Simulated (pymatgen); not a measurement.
# Reading strain from powder lines: K₂NaRhF₆

K₂NaRhF₆, cubic, space group Fm3̄m (No. 225); a = 8.362 Å. Kinematic patterns for X-rays of 0.6887 Å, computed for this cell and for copies with all axes scaled by −2.0 % and +0.5 %.

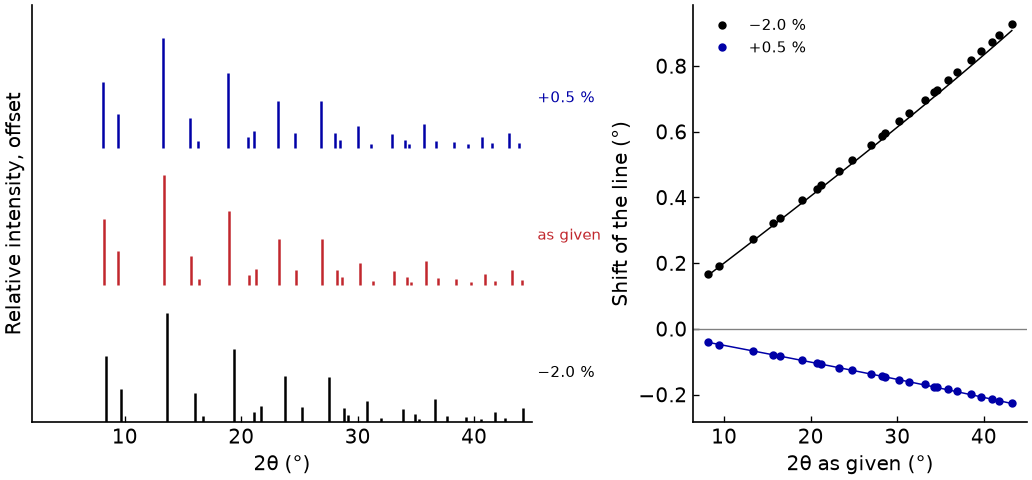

When every axis shrinks by 2.0 %, (111) at 8.18° moves by 0.17° and (840) at 43.23° by 0.93°. Differentiating Bragg's law gives Δ(2θ) = −2 tan θ · Δd/d (the curves on the right), so the same strain shifts lines at high angles most. That's why lattice constants are best taken from them.

Wall times of the underlying runs (pymatgen, X-ray powder pattern, K2NaRhF6): 3 runs, 1.5 to 1.6 s each, on 1 thread of Arm Neoverse V2, shared host.
